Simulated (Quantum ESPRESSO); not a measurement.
# BeCo: crystal structure

BeCo (space group Pm3̄m, No. 221), a = 2.536 Å. The picture shows the structure after relaxing cell and atoms with LDA in Quantum ESPRESSO.

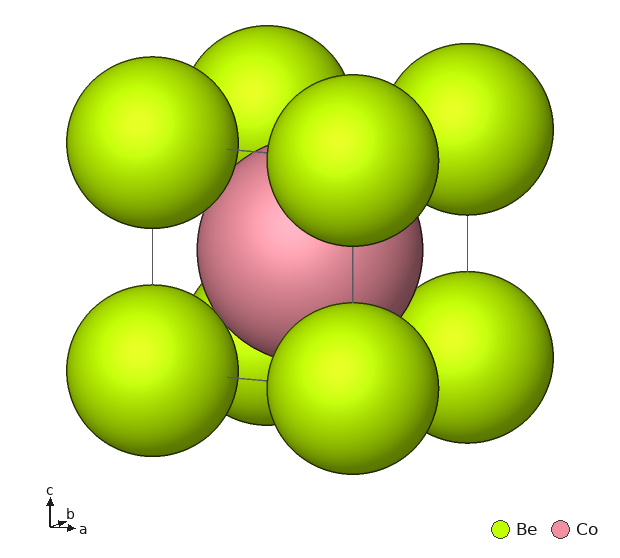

Balls are drawn so that nearest neighbours touch.

Each Be has eight Co neighbours, 2.20 Å away, at the corners of a regular cube. Each Co has eight Be and six Co neighbours, eight at 2.20 Å and six at 2.54 Å.

The conventional cell holds 1 formula unit in 16.3 Å³, which makes a density of 6.92 g/cm³.

Run time: 66 s on 4 MPI ranks of Arm Neoverse V1, shared host (Quantum ESPRESSO's pw.x, cell relaxation, LDA, spin-polarised, BeCo, 2 atoms, k-mesh 16×16×16, cutoff 612.3 eV).

[This study's Quantum ESPRESSO runs used version 7.5.]
